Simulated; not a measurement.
# The crystal structure of Ti₂O₃

Tistarite (Ti₂O₃) (space group R3̄c, No. 167), a = 5.083 Å and c = 13.737 Å. This is the relaxed structure, by r²SCAN with rVV10 dispersion.

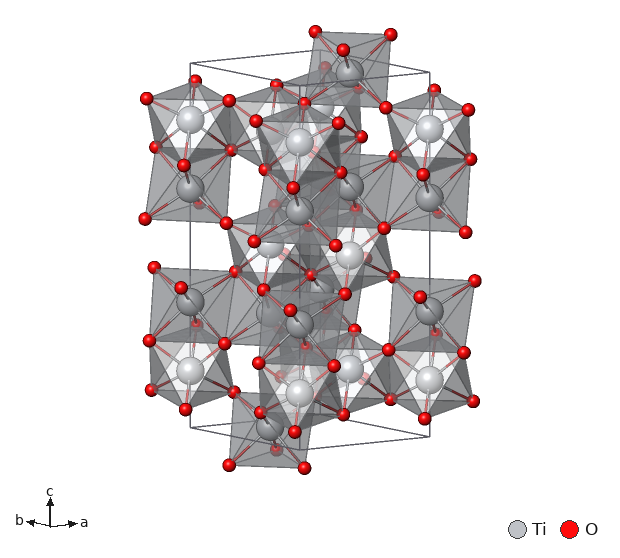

The Ti atoms sit inside the shaded polyhedra. Thin lines mark the conventional cell. Atoms beyond the cell are drawn where they complete the neighbours of those inside.

Each Ti has six O neighbours, 2.01–2.06 Å away, at the corners of a distorted octahedron. The TiO₆ octahedra share faces, edges and corners with one another. Each O is bound to four Ti. The bonds link all atoms into one three-dimensional net.

With 6 formula units in a cell of 307.3 Å³ the density is 4.66 g/cm³.

Run time: 61 s on 4 threads of Intel Xeon Platinum 8375C at 2.90GHz (Ice Lake), shared host (cell relaxation, r2SCAN+rVV10, Ti2O3, 10 atoms, k-mesh 9×9×9, cutoff 500 eV).
